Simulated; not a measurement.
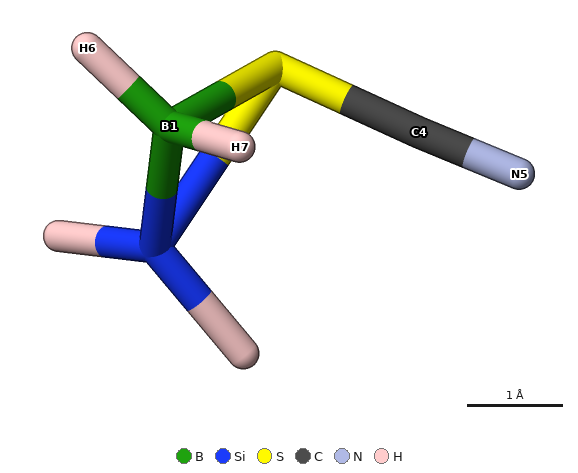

Figure 1. The structure as given in the input (stick view, seen at a tilt; atoms are numbered from 1 in the order of the input).

CH4BNSSi: molecular dynamics (part 1 of 3)

System: CH4BNSSi.
Method: RKS r2SCAN-d4/6-31G*.

The geometry comes from this level: PBE0-D4/def2-TZVP. Figures and captions count atoms from 1; the log counts them from 0 in places.

### The program's output
```
Functional definition: r2SCAN
  name "r2SCAN"
  cite "Furness, Kaplan, Ning, Perdew & Sun, J. Phys. Chem. Lett. 11, 8208 (2020) doi:10.1021/acs.jpclett.0c02405"
  cite "Furness, Kaplan, Ning, Perdew & Sun, J. Phys. Chem. Lett. 11, 9248 (2020) doi:10.1021/acs.jpclett.0c03077"
  parent r2scan
  parameter k0 = 0.174
  parameter k1 = 0.065
  parameter a1 = 4.9479
  exchange = r2scan_x(k0 = k0, k1 = k1, a1 = a1)
  correlation = r2scan_c
1072 factors; their error is unknown
mean field evaluation 1: about -21969.4496 eV, gradient 5.0e1 eV
mean field evaluation 2: about -21933.7871 eV, gradient 1.3e2 eV
mean field evaluation 4: about -21975.3035 eV, gradient 1.3e1 eV
mean field evaluation 8: about -21975.7177 eV, gradient 2.7e-1 eV
mean field evaluation 16: about -21975.6425 eV, gradient 2.0e-4 eV
mean field -21975.64249518 eV, -807.5899660723 hartree, gradient 1.0e-5 eV, S^2 0.000000; 0 other end points of the search recorded, 0 dependent functions left out
the calculation of the forces begins
reference -21975.64250408 eV, -807.5899663995 hartree; 26, 26 occupied and 65, 65 virtual orbitals, 1072 factors
md step     0: t =     0.00 fs  T =  1500.0 K  F+E_penalty+E_count = -21975.70072337 eV  E_kin = 1.357230 eV  conserved = -21974.34349338 eV  (30 SCF iters)
these checks for a lower state are left out or cut short: starts, cluster_reference, orbital_swaps, neighbouring_geometries, increment
1072 factors; their error is unknown
mean field -21975.64165514 eV, -807.5899352014 hartree, gradient 1.1e-5 eV, S^2 0.000000; 0 other end points of the search recorded, 0 dependent functions left out
the calculation of the forces begins
reference -21975.64166404 eV, -807.5899355287 hartree; 26, 26 occupied and 65, 65 virtual orbitals, 1072 factors
md step     1: t =     0.50 fs  T =  1499.1 K  F+E_penalty+E_count = -21975.69993234 eV  E_kin = 1.356405 eV  conserved = -21974.34352743 eV  (32 SCF iters, 3 dispersion substeps)
[... from here on the SCF iterations and repeated set-up lines of each step are left out, up to the last step ...]
md step     2: t =     1.00 fs  T =  1468.1 K  F+E_penalty+E_count = -21975.67167620 eV  E_kin = 1.328370 eV  conserved = -21974.34330640 eV  (31 SCF iters, 3 dispersion substeps)
md step     3: t =     1.50 fs  T =  1410.7 K  F+E_penalty+E_count = -21975.61933756 eV  E_kin = 1.276436 eV  conserved = -21974.34290159 eV  (32 SCF iters, 3 dispersion substeps)
md step     4: t =     2.00 fs  T =  1333.8 K  F+E_penalty+E_count = -21975.54926703 eV  E_kin = 1.206871 eV  conserved = -21974.34239607 eV  (31 SCF iters, 3 dispersion substeps)
md step     5: t =     2.50 fs  T =  1246.2 K  F+E_penalty+E_count = -21975.46947536 eV  E_kin = 1.127604 eV  conserved = -21974.34187168 eV  (32 SCF iters, 3 dispersion substeps)
md step     6: t =     3.00 fs  T =  1157.1 K  F+E_penalty+E_count = -21975.38832266 eV  E_kin = 1.046923 eV  conserved = -21974.34139917 eV  (31 SCF iters, 3 dispersion substeps)
md step     7: t =     3.50 fs  T =  1074.6 K  F+E_penalty+E_count = -21975.31336773 eV  E_kin = 0.972334 eV  conserved = -21974.34103391 eV  (31 SCF iters, 3 dispersion substeps)
md step     8: t =     4.00 fs  T =  1005.3 K  F+E_penalty+E_count = -21975.25046617 eV  E_kin = 0.909653 eV  conserved = -21974.34081294 eV  (31 SCF iters, 3 dispersion substeps)
md step     9: t =     4.50 fs  T =   953.1 K  F+E_penalty+E_count = -21975.20315681 eV  E_kin = 0.862400 eV  conserved = -21974.34075727 eV  (32 SCF iters, 3 dispersion substeps)
md step    10: t =     5.00 fs  T =   918.9 K  F+E_penalty+E_count = -21975.17232374 eV  E_kin = 0.831453 eV  conserved = -21974.34087117 eV  (32 SCF iters, 3 dispersion substeps)
md step    11: t =     5.50 fs  T =   900.7 K  F+E_penalty+E_count = -21975.15614169 eV  E_kin = 0.815002 eV  conserved = -21974.34113996 eV  (31 SCF iters, 3 dispersion substeps)
md step    12: t =     6.00 fs  T =   893.9 K  F+E_penalty+E_count = -21975.15033975 eV  E_kin = 0.808813 eV  conserved = -21974.34152695 eV  (32 SCF iters, 3 dispersion substeps)
md step    13: t =     6.50 fs  T =   891.7 K  F+E_penalty+E_count = -21975.14883064 eV  E_kin = 0.806861 eV  conserved = -21974.34196945 eV  (34 SCF iters, 3 dispersion substeps)
md step    14: t =     7.00 fs  T =   886.8 K  F+E_penalty+E_count = -21975.14474081 eV  E_kin = 0.802361 eV  conserved = -21974.34238010 eV  (34 SCF iters, 3 dispersion substeps)
md step    15: t =     7.50 fs  T =   872.2 K  F+E_penalty+E_count = -21975.13180430 eV  E_kin = 0.789146 eV  conserved = -21974.34265801 eV  (34 SCF iters, 3 dispersion substeps)
md step    16: t =     8.00 fs  T =   843.5 K  F+E_penalty+E_count = -21975.10592411 eV  E_kin = 0.763208 eV  conserved = -21974.34271616 eV  (34 SCF iters, 3 dispersion substeps)
md step    17: t =     8.50 fs  T =   800.1 K  F+E_penalty+E_count = -21975.06647732 eV  E_kin = 0.723959 eV  conserved = -21974.34251871 eV  (34 SCF iters, 3 dispersion substeps)
md step    18: t =     9.00 fs  T =   745.7 K  F+E_penalty+E_count = -21975.01680784 eV  E_kin = 0.674699 eV  conserved = -21974.34210873 eV  (32 SCF iters, 3 dispersion substeps)
md step    19: t =     9.50 fs  T =   687.3 K  F+E_penalty+E_count = -21974.96349674 eV  E_kin = 0.621888 eV  conserved = -21974.34160870 eV  (34 SCF iters, 3 dispersion substeps)
md step    20: t =    10.00 fs  T =   633.6 K  F+E_penalty+E_count = -21974.91446324 eV  E_kin = 0.573292 eV  conserved = -21974.34117145 eV  (34 SCF iters, 3 dispersion substeps)
md step    21: t =    10.50 fs  T =   592.1 K  F+E_penalty+E_count = -21974.87662324 eV  E_kin = 0.535712 eV  conserved = -21974.34091083 eV  (34 SCF iters, 3 dispersion substeps)
md step    22: t =    11.00 fs  T =   567.3 K  F+E_penalty+E_count = -21974.85413884 eV  E_kin = 0.513282 eV  conserved = -21974.34085703 eV  (34 SCF iters, 3 dispersion substeps)
md step    23: t =    11.50 fs  T =   560.3 K  F+E_penalty+E_count = -21974.84789975 eV  E_kin = 0.506928 eV  conserved = -21974.34097133 eV  (33 SCF iters, 3 dispersion substeps)
md step    24: t =    12.00 fs  T =   569.0 K  F+E_penalty+E_count = -21974.85606952 eV  E_kin = 0.514880 eV  conserved = -21974.34118940 eV  (34 SCF iters, 3 dispersion substeps)
md step    25: t =    12.50 fs  T =   589.7 K  F+E_penalty+E_count = -21974.87506653 eV  E_kin = 0.533610 eV  conserved = -21974.34145624 eV  (34 SCF iters, 3 dispersion substeps)
md step    26: t =    13.00 fs  T =   617.5 K  F+E_penalty+E_count = -21974.90046451 eV  E_kin = 0.558733 eV  conserved = -21974.34173125 eV  (34 SCF iters, 3 dispersion substeps)
md step    27: t =    13.50 fs  T =   647.3 K  F+E_penalty+E_count = -21974.92768053 eV  E_kin = 0.585696 eV  conserved = -21974.34198435 eV  (34 SCF iters, 3 dispersion substeps)
md step    28: t =    14.00 fs  T =   674.5 K  F+E_penalty+E_count = -21974.95251315 eV  E_kin = 0.610329 eV  conserved = -21974.34218366 eV  (34 SCF iters, 3 dispersion substeps)
md step    29: t =    14.50 fs  T =   695.6 K  F+E_penalty+E_count = -21974.97165240 eV  E_kin = 0.629352 eV  conserved = -21974.34230087 eV  (34 SCF iters, 3 dispersion substeps)
md step    30: t =    15.00 fs  T =   708.2 K  F+E_penalty+E_count = -21974.98312561 eV  E_kin = 0.640807 eV  conserved = -21974.34231818 eV  (34 SCF iters, 3 dispersion substeps)
md step    31: t =    15.50 fs  T =   712.1 K  F+E_penalty+E_count = -21974.98655768 eV  E_kin = 0.644321 eV  conserved = -21974.34223686 eV  (34 SCF iters, 3 dispersion substeps)
md step    32: t =    16.00 fs  T =   708.5 K  F+E_penalty+E_count = -21974.98314317 eV  E_kin = 0.641065 eV  conserved = -21974.34207778 eV  (34 SCF iters, 3 dispersion substeps)
md step    33: t =    16.50 fs  T =   700.1 K  F+E_penalty+E_count = -21974.97530990 eV  E_kin = 0.633430 eV  conserved = -21974.34187952 eV  (34 SCF iters, 3 dispersion substeps)
md step    34: t =    17.00 fs  T =   690.1 K  F+E_penalty+E_count = -21974.96612118 eV  E_kin = 0.624435 eV  conserved = -21974.34168665 eV  (34 SCF iters, 3 dispersion substeps)
md step    35: t =    17.50 fs  T =   681.9 K  F+E_penalty+E_count = -21974.95856662 eV  E_kin = 0.617023 eV  conserved = -21974.34154330 eV  (34 SCF iters, 3 dispersion substeps)
md step    36: t =    18.00 fs  T =   677.9 K  F+E_penalty+E_count = -21974.95488592 eV  E_kin = 0.613404 eV  conserved = -21974.34148182 eV  (34 SCF iters, 3 dispersion substeps)
md step    37: t =    18.50 fs  T =   679.2 K  F+E_penalty+E_count = -21974.95606937 eV  E_kin = 0.614553 eV  conserved = -21974.34151657 eV  (32 SCF iters, 3 dispersion substeps)
md step    38: t =    19.00 fs  T =   685.2 K  F+E_penalty+E_count = -21974.96164961 eV  E_kin = 0.620013 eV  conserved = -21974.34163665 eV  (34 SCF iters, 3 dispersion substeps)
md step    39: t =    19.50 fs  T =   694.2 K  F+E_penalty+E_count = -21974.96988629 eV  E_kin = 0.628082 eV  conserved = -21974.34180383 eV  (35 SCF iters, 3 dispersion substeps)
md step    40: t =    20.00 fs  T =   703.4 K  F+E_penalty+E_count = -21974.97836983 eV  E_kin = 0.636413 eV  conserved = -21974.34195727 eV  (34 SCF iters, 3 dispersion substeps)
md step    41: t =    20.50 fs  T =   710.6 K  F+E_penalty+E_count = -21974.98495395 eV  E_kin = 0.642923 eV  conserved = -21974.34203054 eV  (34 SCF iters, 3 dispersion substeps)
md step    42: t =    21.00 fs  T =   714.8 K  F+E_penalty+E_count = -21974.98874263 eV  E_kin = 0.646762 eV  conserved = -21974.34198112 eV  (35 SCF iters, 3 dispersion substeps)
md step    43: t =    21.50 fs  T =   717.1 K  F+E_penalty+E_count = -21974.99067630 eV  E_kin = 0.648852 eV  conserved = -21974.34182394 eV  (35 SCF iters, 3 dispersion substeps)
md step    44: t =    22.00 fs  T =   720.2 K  F+E_penalty+E_count = -21974.99325072 eV  E_kin = 0.651610 eV  conserved = -21974.34164096 eV  (34 SCF iters, 3 dispersion substeps)
md step    45: t =    22.50 fs  T =   726.9 K  F+E_penalty+E_count = -21974.99925507 eV  E_kin = 0.657707 eV  conserved = -21974.34154848 eV  (33 SCF iters, 3 dispersion substeps)
md step    46: t =    23.00 fs  T =   738.7 K  F+E_penalty+E_count = -21975.01003851 eV  E_kin = 0.668409 eV  conserved = -21974.34162981 eV  (34 SCF iters, 3 dispersion substeps)
md step    47: t =    23.50 fs  T =   754.2 K  F+E_penalty+E_count = -21975.02428889 eV  E_kin = 0.682408 eV  conserved = -21974.34188078 eV  (34 SCF iters, 3 dispersion substeps)
md step    48: t =    24.00 fs  T =   769.1 K  F+E_penalty+E_count = -21975.03812910 eV  E_kin = 0.695925 eV  conserved = -21974.34220433 eV  (33 SCF iters, 3 dispersion substeps)
md step    49: t =    24.50 fs  T =   778.2 K  F+E_penalty+E_count = -21975.04658072 eV  E_kin = 0.704118 eV  conserved = -21974.34246285 eV  (34 SCF iters, 3 dispersion substeps)
these checks for a lower state are left out or cut short: starts, cluster_reference, orbital_swaps, neighbouring_geometries, increment
1072 factors; their error is unknown
mean field -21974.98778270 eV, -807.5659058326 hartree, gradient 9.6e-6 eV, S^2 0.000000; 0 other end points of the search recorded, 0 dependent functions left out
the calculation of the forces begins
reference -21974.98779158 eV, -807.5659061587 hartree; 26, 26 occupied and 65, 65 virtual orbitals, 1072 factors
1072 factors; their error is unknown
mean field evaluation 416: about -21968.8330 eV, gradient 5.0e1 eV
mean field -21974.98778270 eV, -807.5659058326 hartree, gradient 1.2e-5 eV, S^2 0.000000; 1 other end points of the search recorded, 0 dependent functions left out
the calculation of the forces begins
reference -21974.98779158 eV, -807.5659061587 hartree; 26, 26 occupied and 65, 65 virtual orbitals, 1072 factors
md step    50: t =    25.00 fs  T =   777.1 K  F+E_penalty+E_count = -21975.04563908 eV  E_kin = 0.703094 eV  conserved = -21974.34254554 eV  (31 SCF iters, 3 dispersion substeps)
```

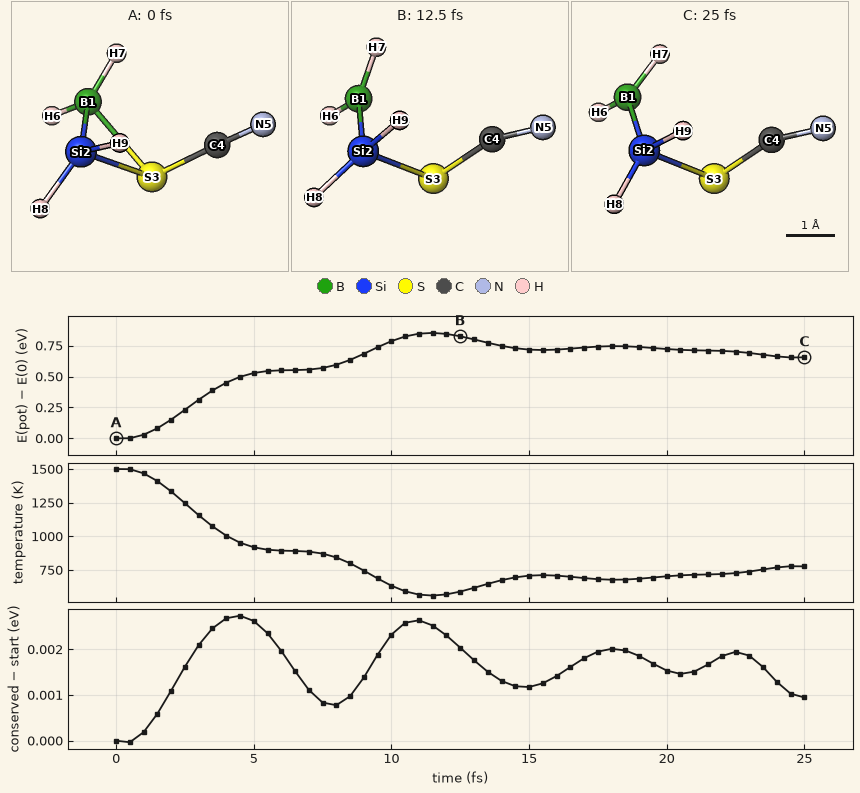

Figure 2. Frames of the molecular dynamics (ball-and-stick, seen at a tilt) above the curves, on which the letters mark them. The trajectory kept here has 51 frames over 25 fs. The temperature starts at 1500 K, ranges from 560 to 1500 K and averages 703 K over the second half. The potential energy ends 0.655 eV above its first value. The conserved quantity stays within 0.0028 eV. After an unweighted best fit of the last frame on the first, the root-mean-square displacement is 0.26 Å.

```
Total energy: -21975.04564795 eV, -807.5680323414 hartree
Atom 0 at    -1.431859     0.434667     0.603201 Å, force     0.071395    -0.664442    -0.513791 eV/Å
Atom 1 at     0.183838    -0.549399     1.053299 Å, force     0.299442    -0.208283     0.203579 eV/Å
Atom 2 at    -0.126865    -0.701917    -1.222167 Å, force     0.403946     0.433217     1.320562 eV/Å
Atom 3 at     1.159575     0.420166    -1.393933 Å, force    -2.057552    -1.789207    -0.490527 eV/Å
Atom 4 at     2.007014     0.958135    -1.963600 Å, force     1.886726     1.545624    -0.532382 eV/Å
Atom 5 at    -2.486133    -0.042263     0.399855 Å, force    -0.455777    -0.562011     0.268340 eV/Å
Atom 6 at    -1.336526     1.501331     0.163965 Å, force     0.360039     1.135884     0.020447 eV/Å
Atom 7 at     0.547741    -1.819971     1.714983 Å, force    -0.723683    -0.521748    -0.073269 eV/Å
Atom 8 at     1.492423     0.080734     1.239182 Å, force     0.215463     0.630967    -0.202960 eV/Å
Dipole moment:    -0.375958    -0.375474     0.529294 e Å
```

### Trajectory as extended XYZ (Å, eV, eV/Å), 51 frames, from step=0 to step=50
```
9
Properties=species:S:1:pos:R:3:forces:R:3 step=0 time_fs=0.0 energy=-21975.70072 temperature=1500.0
B    -1.2145    0.4422    0.2707   -0.1004   0.0313   0.0360
Si    0.1820   -0.6061    1.1453   -0.0199  -0.0020   0.2127
S    -0.1436   -0.6776   -1.1240   -0.1729  -0.2688  -0.0536
C     1.0939    0.3732   -1.5797   -1.1560  -0.9722   0.4257
N     1.9364    1.0776   -1.9343    1.4428   1.2075  -0.5989
H    -2.2969   -0.0661    0.2410   -0.0733   0.0095   0.0102
H    -1.0517    1.6008    0.0485   -0.0054   0.0730  -0.0209
H    -0.0071   -2.0068    1.5953    0.0182  -0.0650   0.0064
H     1.5900   -0.1835    1.3202    0.0669  -0.0134  -0.0176
9
Properties=species:S:1:pos:R:3:forces:R:3 step=1 time_fs=0.5 energy=-21975.69993 temperature=1499.1
B    -1.2182    0.4429    0.2754   -0.4079   0.0099   0.0551
Si    0.1838   -0.6055    1.1431   -0.0189  -0.0227   0.2517
S    -0.1435   -0.6789   -1.1277   -0.2543  -0.2622   0.0633
C     1.0915    0.3732   -1.5686   -0.3581  -0.3434   0.0214
N     1.9397    1.0759   -1.9377    0.7518   0.6406  -0.2844
H    -2.3143   -0.0796    0.2388    0.3063   0.2201   0.0214
H    -1.0480    1.6150    0.0804   -0.0644  -0.1583  -0.0626
H    -0.0227   -2.0056    1.6101    0.1125   0.0481  -0.0404
H     1.5892   -0.1469    1.3193   -0.0670  -0.1321  -0.0255
9
Properties=species:S:1:pos:R:3:forces:R:3 step=2 time_fs=1.0 energy=-21975.67168 temperature=1468.1
B    -1.2219    0.4437    0.2800   -0.6621   0.0076   0.0805
Si    0.1855   -0.6048    1.1409   -0.0178  -0.0352   0.2919
S    -0.1435   -0.6802   -1.1314   -0.3365  -0.2624   0.1772
C     1.0890    0.3732   -1.5575    0.4409   0.2786  -0.3993
N     1.9432    1.0743   -1.9411    0.0611   0.0837   0.0482
H    -2.3310   -0.0927    0.2367    0.6333   0.4083   0.0350
H    -1.0446    1.6287    0.1121   -0.1238  -0.3838  -0.1118
H    -0.0380   -2.0043    1.6249    0.2043   0.1568  -0.0882
H     1.5882   -0.1106    1.3184   -0.1996  -0.2536  -0.0335
9
Properties=species:S:1:pos:R:3:forces:R:3 step=3 time_fs=1.5 energy=-21975.61934 temperature=1410.7
B    -1.2259    0.4444    0.2848   -0.8571   0.0169   0.1139
Si    0.1873   -0.6042    1.1388   -0.0224  -0.0369   0.3303
S    -0.1434   -0.6815   -1.1351   -0.4150  -0.2659   0.2865
C     1.0866    0.3732   -1.5465    1.2017   0.8618  -0.8179
N     1.9467    1.0728   -1.9446   -0.5946  -0.4350   0.3824
H    -2.3462   -0.1047    0.2347    0.8999   0.5689   0.0497
H    -1.0414    1.6415    0.1435   -0.1812  -0.5911  -0.1687
H    -0.0528   -2.0026    1.6394    0.2923   0.2558  -0.1352
H     1.5867   -0.0750    1.3174   -0.3235  -0.3745  -0.0411
9
Properties=species:S:1:pos:R:3:forces:R:3 step=4 time_fs=2.0 energy=-21975.54927 temperature=1333.8
B    -1.2300    0.4451    0.2895   -0.9930   0.0302   0.1558
Si    0.1891   -0.6036    1.1367   -0.0372  -0.0268   0.3641
S    -0.1434   -0.6828   -1.1388   -0.4851  -0.2688   0.3897
C     1.0845    0.3734   -1.5356    1.8927   1.3815  -1.2184
N     1.9501    1.0711   -1.9480   -1.1889  -0.8950   0.7039
H    -2.3592   -0.1154    0.2328    1.1040   0.6997   0.0645
H    -1.0387    1.6529    0.1746   -0.2346  -0.7704  -0.2325
H    -0.0669   -2.0002    1.6536    0.3752   0.3412  -0.1795
H     1.5844   -0.0402    1.3163   -0.4330  -0.4917  -0.0476
9
Properties=species:S:1:pos:R:3:forces:R:3 step=5 time_fs=2.5 energy=-21975.46948 temperature=1246.2
B    -1.2343    0.4459    0.2943   -1.0727   0.0411   0.2056
Si    0.1908   -0.6030    1.1346   -0.0651  -0.0047   0.3909
S    -0.1435   -0.6841   -1.1424   -0.5421  -0.2673   0.4853
C     1.0827    0.3739   -1.5249    2.4901   1.8202  -1.5871
N     1.9533    1.0693   -1.9513   -1.7026  -1.2828   1.0008
H    -2.3696   -0.1245    0.2311    1.2468   0.8001   0.0783
H    -1.0365    1.6625    0.2051   -0.2825  -0.9146  -0.3015
H    -0.0801   -1.9971    1.6674    0.4518   0.4103  -0.2197
H     1.5811   -0.0067    1.3151   -0.5238  -0.6023  -0.0524
```

Time and hardware: the run behind this (9 atoms in its input) took 2.9 min of wall time on 2 threads of Arm Neoverse V1. The command was `dft run in.yaml --threads 2 --pin off --events-out ev --progress --plain --max-ram 4352MiB`. The host was shared, so the time is rough. The program was a development build.
